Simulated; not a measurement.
# Charge state −1 of V_F (site 1) in SnF4 (I4/mmm), part 2 of 3

One charge state (−1) of a vacancy in SnF4 (I4/mmm), run in a cell of 40 host atoms with 1 F taken out.

Plane-wave PAW DFT, LDA and PBE0 form with 0.391 exact exchange; relaxation and single points of a defect supercell at fixed charge in a uniform background.

So far: Set-up; The atoms on their starting sites, LDA.

## Step 3: Relaxation

Level of this step: plane-wave PAW DFT, LDA; relaxation of all atoms of a supercell at fixed charge in a uniform background.

Each atom starts 0.05 Å or so off its site in a random direction: a symmetric start keeps its symmetry, and would miss off-centre moves and Jahn–Teller distortions.

qm1.relax/input.yaml reads:

```yaml
crystal:
  lattice:
    - [-2.02066583, 2.02066583, 3.78527086]
    - [2.02066583, -2.02066583, 3.78527086]
    - [2.02066583, 2.02066583, -3.78527086]
  atoms:
    - { symbol: Sn, position: [0.0, 0.0, 0.0] }
    - { symbol: F, position: [0.75136, 0.75136, 0.0] }
    - { symbol: F, position: [0.5, 0.0, 0.5] }
    - { symbol: F, position: [0.0, 0.5, 0.5] }
    - { symbol: F, position: [0.24864, 0.24864, 0.0] }
  supercell: [2, 2, 2]
  defects: [{ vacancy: 6 }]
total_charge: -1
basis:
  ecutwfc: 420
  xc_grid: 2
hamiltonian:
  xc: lda
kpoints:
  mp_grid: { grid: [1, 1, 1] }
scf:
  occupations: { method: fixed }
  max_iter: 60
output:
  forces: true
  charged_corrections:
    epsilon: 2.56
    static_epsilon: [12.48, 12.48, 4.33]
    defect_position: [0.37568, 0.37568, 0.5]
relax:
  f_tol: 0.02
  max_steps: 60
  random_displacement: { amplitude: 0.05, seed: 11 }
checkpoint:
  write: "../qm1.relax.run"
  compress: false
  write_wavefunctions: true
  write_every: 100000
```

Run with:

```bash
dft run input.yaml --threads 4 --pin off --max-ram 9420MiB --backend cpu --events-out ev --progress --plain --runs-dir out
```

Numbers of over 12 decimals in the logs are rounded to 6 here.

Output:

```text
[...]
Crystal: 39 atoms, lattice volume = 494.579 Å³
Basis set: ecut = 420 eV, 9669 PW (Γ), exchange–correlation on 128×128×128 points (8 copies of the dense FFT grid, shifted against one another)
Bands: 204, of which v1, the nominal top of the filled ones, is band 165 counted from 1 (164 counted from 0)
Symmetry: 1 space group operations
k-points: 1
[...]
SCF iter   1: F=—  HF=-71642.250139 eV  |F-HF|=—  |Δ(HF+E_count)|=         —  Δρ=3.37e-2  dr2=5.35e0  ethr=1.77e-3  ⟨swp⟩=4.0  Hψ=747  notcnv=0  defer=37
[...]
SCF iter   8: F=-71640.682498 eV  HF=-71640.682499 eV  |F-HF|=9.32e-7  |Δ(HF+E_count)|=   2.45e-6  Δρ=2.70e-5  dr2=3.07e-6  ethr=3.03e-9  ⟨swp⟩=4.0  Hψ=631  notcnv=0
SCF 1 converged in 8 iterations: F = -71640.682498 eV  dr2 = 3.07e-6
[...]
relax step   1: F+E_penalty+E_count = -71640.68249776 eV  Δ(F+E_penalty+E_count) = +0.000e0 eV  max|allowed force component| = 3.593e0 eV/Å  Δτ_max = 0.0000 Å  (8 SCF iters, dr2 threshold 1.00e-5 eV, accepted)
[...]
relax step   2: F+E_penalty+E_count = -71641.48578495 eV  Δ(F+E_penalty+E_count) = -8.033e-1 eV  max|allowed force component| = 1.107e0 eV/Å  Δτ_max = 0.1072 Å  (6 SCF iters, dr2 threshold 1.00e-4 eV, accepted)
relax step   3: F+E_penalty+E_count = -71641.60347101 eV  Δ(F+E_penalty+E_count) = -1.177e-1 eV  max|allowed force component| = 2.008e-1 eV/Å  Δτ_max = 0.2000 Å  (6 SCF iters, dr2 threshold 7.67e-5 eV, accepted)
relax step   4: F+E_penalty+E_count = -71641.66273493 eV  Δ(F+E_penalty+E_count) = -5.926e-2 eV  max|allowed force component| = 6.261e-2 eV/Å  Δτ_max = 0.1001 Å  (7 SCF iters, dr2 threshold 2.52e-6 eV, accepted)
[...]
relax step   5: F+E_penalty+E_count = -71641.66549549 eV  Δ(F+E_penalty+E_count) = -2.761e-3 eV  max|allowed force component| = 1.660e-2 eV/Å  Δτ_max = 0.0293 Å  (7 SCF iters, accepted)
NSCF: frozen V_eff on 1 k-points
the band table was solved once a step of the walk had ended and its energy, with any forces and stress, was formed, with the checks that follow a solve (909 applications of the Hamiltonian). They found nothing against the state; [...]
SCF converged after 7 iterations
Free energy (F): -71641.665495 eV
[...]
Internal energy: -71641.665495 eV  (E = F + TS)
E sigma→0 (E₀):  -71641.665495 eV
Fermi energy:    5.271064 eV
[...]
--- Forces (eV/Å), atoms counted from 1 ---
  atom   1  Sn    -0.00180338    -0.00886912     0.00306961
  atom   2  F      0.00054657     0.00059280    -0.00719875
  atom   3  F     -0.00372725    -0.00530964    -0.00586702
  atom   4  F     -0.00603806    -0.00453013    -0.00204182
  atom   5  F      0.00170421     0.00029807     0.00521539
  atom   6  Sn    -0.00013118    -0.00014877    -0.01189390
  atom   7  F     -0.00016065    -0.00216782    -0.00547939
  atom   8  F     -0.00432648    -0.00046671    -0.00061210
  atom   9  F      0.00171195     0.00047856     0.01121694
  atom  10  Sn     0.00081328     0.00750444    -0.01660044
  atom  11  F     -0.00004658     0.00221355     0.00421916
  atom  12  F      0.00129454     0.00595326    -0.00096555
  atom  13  F     -0.00142577     0.00020290    -0.00018330
  atom  14  F      0.00397808    -0.00041857     0.00760643
  atom  15  Sn    -0.00337225    -0.00948807     0.00489760
  atom  16  F     -0.00074349     0.00317531    -0.00728521
  atom  17  F      0.00262656    -0.00155763    -0.00326751
  atom  18  F      0.00782249    -0.00046768     0.00335222
  atom  19  F     -0.00121180     0.00049061     0.00565893
  atom  20  Sn     0.00335930     0.00074115    -0.01529703
  atom  21  F      0.00173346    -0.00087020     0.00306667
  atom  22  F     -0.00001286    -0.00087989     0.00249097
  atom  23  F      0.00514661     0.00214585    -0.00245419
  atom  24  F      0.00167983     0.00250461     0.00608421
[...]
atom  32  F      0.00310643     0.00730276     0.00327476
  atom  33  F      0.00066480     0.00208291     0.00182325
  atom  34  F      0.00128635    -0.00221020     0.00896232
  atom  35  Sn    -0.00075686     0.00548486    -0.00810802
  atom  36  F      0.00034780     0.00141909    -0.00062850
  atom  37  F     -0.00207181    -0.00980688    -0.00202804
  atom  38  F     -0.00600722    -0.00137164    -0.00262903
  atom  39  F     -0.00098728    -0.00045850     0.01463123
  max |Σ_I F_I| component: 1.13e-4 eV/Å
--- Charged-cell corrections in eV (Makov–Payne, q = -1.000 e, ε = [12.480, 12.480, 4.330]) ---
[...]
E_corr1          = +0.270881  (monopole, q²α_M/2ε̄L, of the cell on which ε is isotropic)
  F Makov-Payne    = -71641.394615  (F + E_corr1; no measured alignment; for a localised charge, not one spread in a band: unchecked)
[...]
--- Band table (eV) ---
[...]
--- Relaxed structure (5 steps of the walk, 5 accepted, 0 SCFs on fresh bases) ---
  F+E_penalty+E_count = -71641.66549549 eV   max|allowed force component| = 1.660e-2 eV/Å
  atoms:
    - { symbol: Sn, position: [-0.004026, -0.004372, -0.005273] }
    - { symbol: F, position: [0.376039, 0.375236, 0.003237] }
    - { symbol: F, position: [0.247939, 0.006887, 0.255588] }
    - { symbol: F, position: [0.008158, 0.247589, 0.256384] }
    - { symbol: F, position: [0.129952, 0.128686, 0.012136] }
    - { symbol: Sn, position: [-0.000973, -0.002236, 0.499036] }
    - { symbol: F, position: [0.247265, -0.001520, 0.746743] }
    - { symbol: F, position: [-0.000435, 0.245667, 0.747126] }
    - { symbol: F, position: [0.123109, 0.122680, 0.496772] }
    - { symbol: Sn, position: [0.006073, 0.499874, 0.003825] }
    - { symbol: F, position: [0.374410, 0.873754, 1.982553825444211e-5] }
    - { symbol: F, position: [0.246496, 0.496535, 0.245380] }
    - { symbol: F, position: [-0.001030, 0.749577, 0.251274] }
    - { symbol: F, position: [0.133186, 0.627546, 0.003828] }
    - { symbol: Sn, position: [-0.004227, 0.496847, 0.495724] }
    - { symbol: F, position: [0.375533, 0.868985, 0.496623] }
    - { symbol: F, position: [0.247013, 0.488845, 0.738111] }
    - { symbol: F, position: [0.006900, 0.750290, 0.752255] }
    - { symbol: F, position: [0.131903, 0.613181, 0.498558] }
    - { symbol: Sn, position: [0.501072, 0.002391, 0.001327] }
    - { symbol: F, position: [0.875971, 0.373058, 0.000886] }
    - { symbol: F, position: [0.750355, -0.002863, 0.250979] }
    - { symbol: F, position: [0.497048, 0.243637, 0.241536] }
    - { symbol: F, position: [0.629808, 0.129363, 0.002259] }
    - { symbol: Sn, position: [0.497467, -0.004320, 0.495729] }
    - { symbol: F, position: [0.869243, 0.374824, 0.496773] }
    - { symbol: F, position: [0.751289, 0.005957, 0.751119] }
    - { symbol: F, position: [0.489756, 0.246491, 0.738748] }
    - { symbol: F, position: [0.612645, 0.132976, 0.498586] }
    - { symbol: Sn, position: [0.497358, 0.497056, -0.003110] }
    - { symbol: F, position: [0.869681, 0.868839, -0.008710] }
    - { symbol: F, position: [0.751861, 0.499034, 0.243310] }
    - { symbol: F, position: [0.501331, 0.752061, 0.244673] }
    - { symbol: F, position: [0.610133, 0.608828, -0.028166] }
    - { symbol: Sn, position: [0.513968, 0.510189, 0.506779] }
    - { symbol: F, position: [0.872625, 0.871372, 0.498322] }
    - { symbol: F, position: [0.763646, 0.499090, 0.759709] }
    - { symbol: F, position: [0.498258, 0.759328, 0.755836] }
    - { symbol: F, position: [0.637709, 0.636313, 0.500329] }
```

Elapsed: 9 s, on 4 threads of Arm Neoverse V2, shared host; peak memory 0.63 GiB; 32 s of CPU time.

The steps of the relaxation:

| step | energy less that of the first step (eV) | largest force component (eV/Å) |
| --- | --- | --- |
| 1 | 0.0000 | 3.5927 |
| 2 | -0.8033 | 1.1075 |
| 3 | -0.9210 | 0.2008 |
| 4 | -0.9802 | 0.0626 |
| 5 | -0.9830 | 0.0166 |

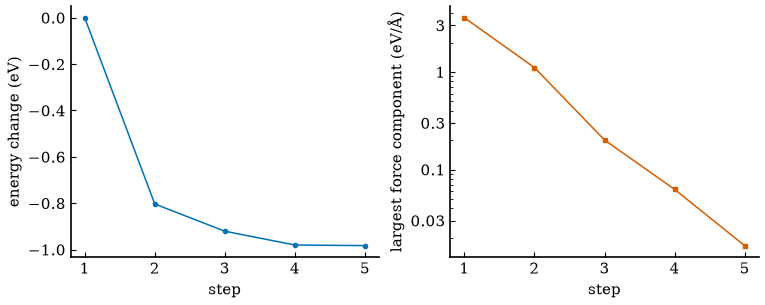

Energy and largest force along the relaxation.

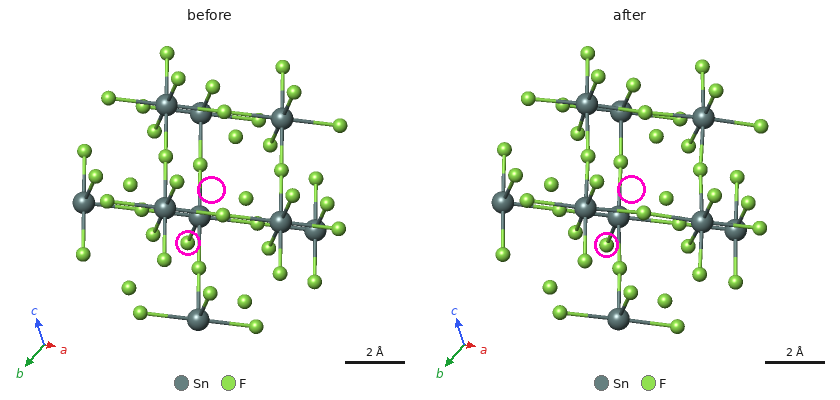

Before and after: the atoms that start within 5 Å of the centre. F39, which moves most, is ringed if it is among them. A ring with no atom in it marks the empty centre. Bonds to atoms that aren't drawn are left out.

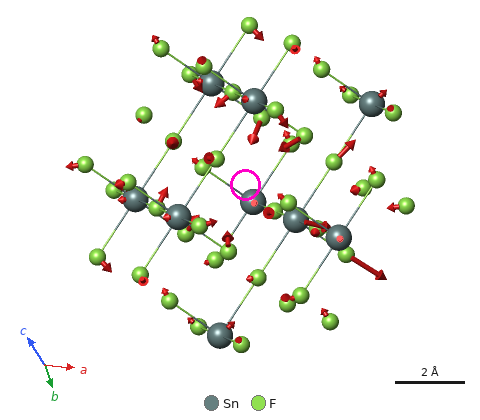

Displacements in the relaxation from the typed sites near the centre, exaggerated, the mean shift taken out; the longest in the cell stands for 0.18 Å. A ring marks the centre wherever it is empty. Bonds to atoms that aren't drawn are left out.

The atoms that moved most (Å, from the sites as typed, ahead of the random displacement, the mean shift of all atoms taken out):

| atom | dx | dy | dz | length |
| --- | --- | --- | --- | --- |
| F39 | 0.006 | 0.008 | 0.184 | 0.184 |
| F34 | -0.108 | -0.108 | -0.017 | 0.154 |
| Sn35 | 0.023 | 0.044 | 0.126 | 0.135 |
| F29 | 0.087 | -0.087 | -0.018 | 0.124 |
| F19 | -0.071 | 0.071 | -0.022 | 0.102 |
| F37 | -0.009 | 0.099 | 0.017 | 0.101 |
| F38 | 0.079 | -0.020 | 0.008 | 0.082 |
| F5 | 0.055 | 0.055 | -0.022 | 0.081 |

Final coordinates:

```xyz
39
Lattice="-4.0413 4.0413 7.5705 4.0413 -4.0413 7.5705 4.0413 4.0413 -7.5705" Properties=species:S:1:pos:R:3 pbc="T T T"
Sn   -0.0227   -0.0199   -0.0237
F     0.0098    0.0163    5.6631
F     0.0587    2.0071   -0.0058
F     2.0038    0.0685   -0.0048
F     0.0439    0.0542    1.8662
Sn    2.0117    2.0219   -3.8023
F     2.0124    4.0233   -3.7928
F     4.0140    2.0248   -3.7996
F     2.0059    2.0094   -1.9001
Sn    2.0111   -1.9802    3.8013
F     2.0181   -2.0179    9.4491
F     2.0022   -0.0188    3.7675
F     4.0489   -2.0180    3.7646
F     2.0133   -1.9824    5.7302
Sn    4.0284   -0.0216   -0.0235
F     4.0012    0.0128    5.6620
F     3.9603    2.0056   -0.0171
F     6.0444    0.0358    0.0374
F     3.9598    0.0698    1.8663
Sn   -2.0100    2.0207    3.8014
F    -2.0289    2.0360    9.4491
F    -2.0297    4.0583    3.7589
F    -0.0480    2.0002    3.7788
F    -2.0133    2.0316    5.7302
Sn   -0.0245    4.0313   -0.0195
F     0.0095    4.0057    5.6574
F     0.0234    6.0477    0.0464
F     2.0024    3.9686   -0.0189
F     0.0765    3.9535    1.8702
Sn   -0.0138   -0.0113    7.5518
F    -0.0386   -0.0318   13.2275
F    -0.0385    2.0051    7.6280
F     2.0021   -0.0245    7.6365
F    -0.1191   -0.1086    9.4414
Sn    2.0328    2.0633    3.9168
F     2.0088    2.0189    9.4304
F     2.0011    4.1394    3.8082
F     4.1097    1.9995    3.7985
F     2.0164    2.0276    5.8573
```

The largest force component ends at 0.0166 eV/Å, within the tolerance of 0.02 eV/Å. The energy fell by 0.98 eV, counted from the randomly displaced start.

Neighbours of the ideal centre at the end:

| atom | distance (Å) |
| --- | --- |
| Sn35 | 2.014 |
| F34 | 2.697 |
| F17 | 2.729 |
| F4 | 2.730 |
| F28 | 2.737 |
| F3 | 2.737 |
| F29 | 2.742 |
| F19 | 2.751 |
| F12 | 2.763 |
| F5 | 2.789 |
| F23 | 2.793 |

## Step 4: Single point on the relaxed structure

The energy is taken again at one point at (¼, ¼, ¼), on the same structure. This run also reports how far each state near the gap is spread.

The sampling is now one point at (¼, ¼, ¼).

qm1.quarter/input.yaml reads:

```yaml
crystal:
  checkpoint: "../qm1.relax.run"
  host: checkpoint
total_charge: -1
basis:
  ecutwfc: 420
  xc_grid: 2
hamiltonian:
  xc: lda
kpoints:
  mp_grid: { grid: [1, 1, 1], shift: [0.25, 0.25, 0.25] }
scf:
  occupations: { method: fixed }
  max_iter: 60
output:
  forces: true
  charged_corrections:
    epsilon: 2.56
    static_epsilon: [12.48, 12.48, 4.33]
    defect_position: [0.37568, 0.37568, 0.5]
  eigenvalues: true
  eigenstates: { localisation: true }
  populations: true
checkpoint:
  write: "../qm1.quarter.run"
  compress: false
  write_wavefunctions: false
  write_every: 100000
```

Output:

```text
[...]
crystal.checkpoint: the structure is that of <dir>, a `relax` run, at its step 5: its result, under lda at a charge of -1 e; 39 atoms read, 0 with a starting moment; no density is read with it (checkpoint.read); crystal.structure_sha256 for this input is
[...]
Crystal: 39 atoms, lattice volume = 494.579 Å³
Basis set: ecut = 420 eV, 9669 PW (Γ), exchange–correlation on 128×128×128 points (8 copies of the dense FFT grid, shifted against one another)
Bands: 204, of which v1, the nominal top of the filled ones, is band 165 counted from 1 (164 counted from 0)
Symmetry: 1 space group operations
[...]
k-points: 1
[...]
SCF iter   1: F=—  HF=-71642.439453 eV  |F-HF|=—  |Δ(HF+E_count)|=         —  Δρ=3.54e-2  dr2=6.84e0  ethr=1.77e-3  ⟨swp⟩=4.0  Hψ=706  notcnv=0  defer=35
[...]
[... 1 atom left out ...]
  atom  19  F      0.12468362    -0.13412601    -0.37250571
  [... 8 atoms left out ...]
  atom  28  F     -0.00725387     0.03434374    -0.06561038
  atom  29  F     -0.14771184     0.13705673    -0.38348876
  [... 4 atoms left out ...]
  atom  34  F      0.16287600     0.15622295    -0.39887320
  atom  35  Sn     0.02258858     0.05560931    -1.69121639
  [... 4 atoms left out ...]
  max |Σ_I F_I| component: 4.54e-5 eV/Å
[...]
E_corr1          = +1.023071  (monopole, q²α_M/2εL)
[...]
--- Band table (eV) ---
[...]
--- Löwdin populations: 39 sites ---
  site symbol       q [e]
     0     Sn     12.0225
     1      F      7.4629
     2      F      7.4559
     3      F      7.4556
     4      F      7.4666
  [... 6 atoms left out ...]
    11      F      7.4614
  [... 4 atoms left out ...]
    16      F      7.4562
  [... 1 atom left out ...]
    18      F      7.4667
  [... 8 atoms left out ...]
    27      F      7.4565
    28      F      7.4665
  [... 4 atoms left out ...]
    33      F      7.4664
    34     Sn     12.8223
  [... 4 atoms left out ...]
  spilling = 0.004435 (of n_electrons = 330.000000)
[key lines of the parts left out:]
SCF converged after 12 iterations
Free energy (F): -71639.909894 eV
Fermi energy:    6.978664 eV
```

It took 7.2 s on 4 threads; peak memory 0.82 GiB.

Under LDA at one point at (¼, ¼, ¼) the largest force component on this structure is 2.31 eV/Å, so it isn't at rest in these settings.

States next to the filling edge at the first k-point, on the run's own zero (eigenstates.tsv). The participation number counts the atoms that a state is spread over, of 39; bands count from 0.

| spin | band | energy (eV) | occupation | participation | largest share on | share |
| --- | --- | --- | --- | --- | --- | --- |
| both | 159 | 2.595 | 2.00 | 5.0 | F14 | 0.31 |
| both | 160 | 2.699 | 2.00 | 5.2 | F21 | 0.29 |
| both | 161 | 2.768 | 2.00 | 4.6 | F21 | 0.31 |
| both | 162 | 3.181 | 2.00 | 1.5 | F39 | 0.80 |
| both | 163 | 3.182 | 2.00 | 1.5 | F39 | 0.80 |
| both | 164 | 6.979 | 2.00 | 4.2 | Sn35 | 0.45 |
| both | 165 | 7.636 | 0.00 | 23.8 | Sn6 | 0.09 |
| both | 166 | 7.733 | 0.00 | 16.9 | Sn1 | 0.15 |
| both | 167 | 7.736 | 0.00 | 17.1 | Sn15 | 0.14 |
| both | 168 | 7.855 | 0.00 | 22.6 | Sn30 | 0.09 |
| both | 169 | 8.100 | 0.00 | 14.1 | Sn6 | 0.20 |

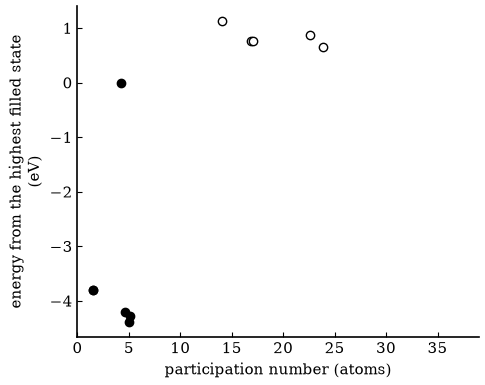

States next to the filling edge at the first k-point: energy against spread. Filled marks are occupied, open marks empty.

Under LDA at one point at (¼, ¼, ¼), the highest filled state is spread over 4 of 39 atoms, and the lowest empty one, 0.66 eV above it, is spread over 24 of 39 atoms.

Löwdin populations of the atoms near the centre, and their excess over far atoms of the same element, which can also hold differences between inequivalent host sites (the log counts sites from 0):

| atom | distance from the centre (Å) | electrons | excess |
| --- | --- | --- | --- |
| Sn35 | 2.01 | 12.822 | 0.776 |
| F34 | 2.70 | 7.466 | 0.002 |
| F17 | 2.73 | 7.456 | -0.008 |
| F4 | 2.73 | 7.456 | -0.009 |
| F28 | 2.74 | 7.457 | -0.008 |
| F3 | 2.74 | 7.456 | -0.008 |
| F29 | 2.74 | 7.467 | 0.002 |
| F19 | 2.75 | 7.467 | 0.002 |

## Step 5: Single point on the relaxed structure

The relaxed structure is kept and the sampling changed to a 2×2×2 shifted mesh.

The sampling is now a 2×2×2 shifted mesh.

qm1.mesh/input.yaml reads:

```yaml
crystal:
  checkpoint: "../qm1.relax.run"
  host: checkpoint
total_charge: -1
basis:
  ecutwfc: 420
  xc_grid: 2
hamiltonian:
  xc: lda
kpoints:
  mp_grid: { grid: [2, 2, 2], shift: [0.5, 0.5, 0.5] }
scf:
  occupations: { method: fixed }
  max_iter: 60
output:
  forces: true
  charged_corrections:
    epsilon: 2.56
    static_epsilon: [12.48, 12.48, 4.33]
    defect_position: [0.37568, 0.37568, 0.5]
  eigenvalues: true
checkpoint:
  write: "../qm1.mesh.run"
  compress: false
  write_wavefunctions: false
  write_every: 100000
```

Output:

```text
[...]
Crystal: 39 atoms, lattice volume = 494.579 Å³
Basis set: ecut = 420 eV, 9669 PW (Γ), exchange–correlation on 128×128×128 points (8 copies of the dense FFT grid, shifted against one another)
Bands: 204, of which v1, the nominal top of the filled ones, is band 165 counted from 1 (164 counted from 0)
Symmetry: 1 space group operations
[...]
k-points: 4 of 8 (time reversal used)
[...]
SCF iter   1: F=—  HF=-71642.760680 eV  |F-HF|=—  |Δ(HF+E_count)|=         —  Δρ=3.43e-2  dr2=5.90e0  ethr=1.77e-3  ⟨swp⟩=4.0  Hψ=3021  notcnv=0  defer=144
[...]
SCF iter  11: F=-71640.796413 eV  HF=-71640.796413 eV  |F-HF|=3.41e-9  |Δ(HF+E_count)|=   6.11e-9  Δρ=1.48e-6  dr2=1.03e-8  ethr=3.03e-11  ⟨swp⟩=11.8  Hψ=3481  notcnv=0
SCF 1 converged in 11 iterations: F = -71640.796413 eV  dr2 = 1.03e-8
[...]
SCF converged after 11 iterations
Free energy (F): -71640.796413 eV
[...]
Internal energy: -71640.796413 eV  (E = F + TS)
E sigma→0 (E₀):  -71640.796413 eV
Fermi energy:    6.379992 eV
[...]
--- Forces (eV/Å), atoms counted from 1 ---
  atom   1  Sn    -0.00308008    -0.00528840     0.01319680
  atom   2  F     -0.03471853    -0.03575782     0.16334662
  atom   3  F     -0.02219670    -0.00659830    -0.03167900
  atom   4  F     -0.00655235    -0.02431285    -0.02712113
  atom   5  F     -0.06033355    -0.06303799    -0.18549407
  [... 6 atoms left out ...]
  atom  12  F     -0.00736091    -1.02256792     0.07801423
  [... 4 atoms left out ...]
  atom  17  F      0.01802923    -0.00317253    -0.03031495
  [... 1 atom left out ...]
  atom  19  F      0.06689282    -0.07167895    -0.19191833
  [... 8 atoms left out ...]
  atom  28  F     -0.00389749     0.01648763    -0.03391944
  atom  29  F     -0.07930434     0.07337951    -0.19657255
  [... 4 atoms left out ...]
  atom  34  F      0.08991308     0.08489220    -0.20607026
  atom  35  Sn     0.00547577     0.01921932    -0.82367055
  [... 4 atoms left out ...]
  max |Σ_I F_I| component: 5.05e-5 eV/Å
[...]
E_corr1          = +1.023071  (monopole, q²α_M/2εL)
[...]
--- Band table (eV) ---
[...]
[... further k-points left out ...]
```

It took 20 s on 4 threads; peak memory 2 GiB.

Under LDA at a 2×2×2 shifted mesh the largest force component on this structure is 1.04 eV/Å, so it isn't at rest in these settings. Filled and empty levels lie 0.31 eV apart.

(Part 2 of 3 ends here.)

[Logs are printed without paths, hosts, clocks, repeated set-up lines and the standing remarks that a program may print on its own settings, such as how far it seeks lower states.]

[Hosts, paths, dates, database ids (printed as entryN), source tags and the programs' standing remarks are cut or masked in the printed files.]

[A defect's name tells the site on which it was built; relaxed atoms can leave that site.]

[For some hosts the program warned that the k-mesh of the response run may be too coarse for force constants and the static dielectric constant; such warnings are not shown here.]
